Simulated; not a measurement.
Run report: C$_{2}$HAlSe, single-point calculation

System: C$_{2}$HAlSe.
Method: RKS r2SCAN-D4/def2-TZVPP.

The geometry comes from this level: PBE0-D4/def2-TZVP.

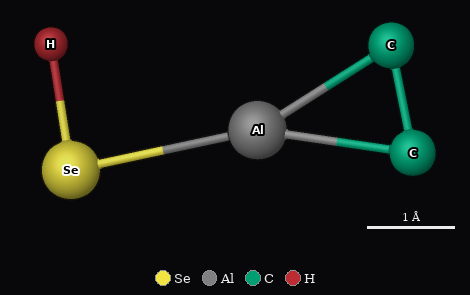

Figure 1. The structure as given in the input (ball-and-stick view, seen at an oblique angle). Sticks mark near contacts. Bond lengths as drawn: Al–C 1.88 Å, Al–Se 2.29 Å, C–C 1.27 Å and H–Se 1.47 Å.

## Input
```yaml
crystal:
  periodic: [false, false, false]
  atoms:
    - {symbol: Se, position_ang: [-1.608541, 1.341170, -0.273790]}
    - {symbol: Al, position_ang: [-0.087021, -0.315205, 0.133428]}
    - {symbol: C, position_ang: [1.556069, -1.222232, 0.236162]}
    - {symbol: C, position_ang: [0.625870, -1.969920, 0.660091]}
    - {symbol: H, position_ang: [-0.486376, 2.166188, -0.755891]}
basis:
  gaussian: {orbitals: def2-TZVPP}
hamiltonian: {xc: r2scan, dispersion: d4}
```

Run as:
```bash
dft run in.yaml --threads 2 --pin off --events-out ev --progress --plain --max-ram 4352MiB
```

## Log
```
Functional definition: r2SCAN
  name "r2SCAN"
  cite "Furness, Kaplan, Ning, Perdew & Sun, J. Phys. Chem. Lett. 11, 8208 (2020) doi:10.1021/acs.jpclett.0c02405"
  cite "Furness, Kaplan, Ning, Perdew & Sun, J. Phys. Chem. Lett. 11, 9248 (2020) doi:10.1021/acs.jpclett.0c03077"
  parent r2scan
  parameter k0 = 0.174
  parameter k1 = 0.065
  parameter a1 = 4.9479
  exchange = r2scan_x(k0 = k0, k1 = k1, a1 = a1)
  correlation = r2scan_c
1075 factors; their error is unknown
mean field evaluation 1: about -74024.5198 eV, gradient 5.5e1 eV
mean field evaluation 2: about -73919.2553 eV, gradient 1.6e2 eV
mean field evaluation 4: about -74032.2640 eV, gradient 1.6e1 eV
mean field evaluation 8: about -74032.8615 eV, gradient 3.5e-1 eV
mean field evaluation 16: about -74032.8306 eV, gradient 1.3e-4 eV
mean field -74032.83062425 eV, -2720.6563441861 hartree, gradient 1.4e-5 eV, S^2 0.000000; 0 other end points of the search recorded, 0 dependent functions left out
reference -74032.83063458 eV, -2720.6563445657 hartree; 30, 30 occupied and 136, 136 virtual orbitals, 1075 factors
Total energy: -74032.85765604 eV, -2720.6573375861 hartree
```

## Summary

| quantity | value |
| --- | --- |
| outcome | converged |
| total energy | −74032.8577 eV |
| mean-field energy | −74032.8306 eV |
| dispersion energy | −0.0270 eV |
| SCF solution under orbital rotations | stable |
| hardware | 2 threads of Intel Xeon, 31 GiB of memory available, shared host |
| wall time | 2.4 s (CPU time 4.3 s) |
| peak memory | 0.21 GiB |
